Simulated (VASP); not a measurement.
# Bands of ZnSe along high-symmetry lines, by element

Stilleite (ZnSe) in the cubic space group F4̄3m, a = 5.668 Å. Calculated in VASP with the TB-mBJ functional (a plane-wave cutoff of 350 eV and 6 × 6 × 6 k-points). The size of the dots shows how much of each state lies on each element, as shares of the weight projected on atoms.

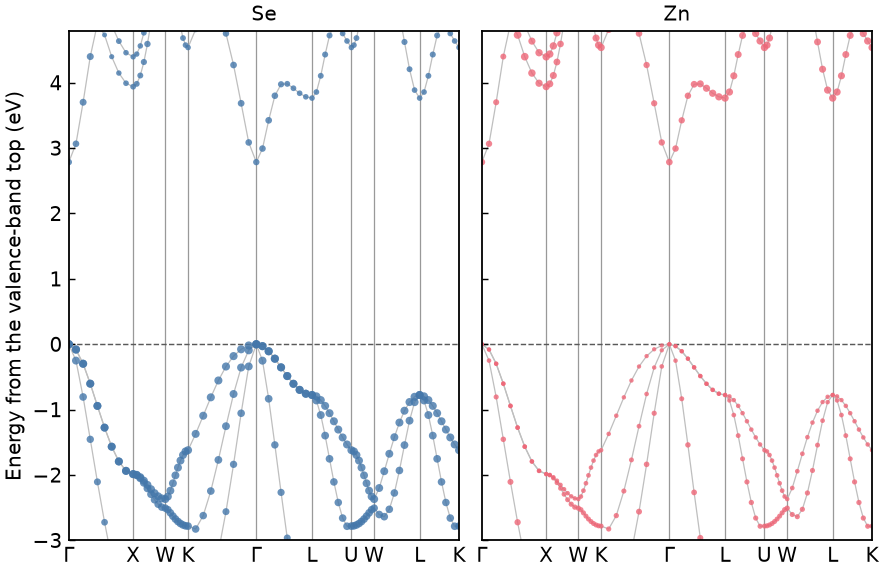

At the valence-band top, at Γ, 79 % of the weight lies on Se and 21 % on Zn. At the conduction-band bottom, at Γ, 52 % of the weight lies on Zn and 48 % on Se. Both band edges lie at Γ on this path. The gap is 2.79 eV and direct on this path, to within 0.01 eV. Spin–orbit coupling isn't included.

The run (VASP, SCF and bands, TB-mBJ, ZnSe, 2 atoms, k-mesh 6×6×6, cutoff 350 eV) took 11 s on 4 MPI ranks of Intel Xeon 6975P-C (Granite Rapids), shared host.
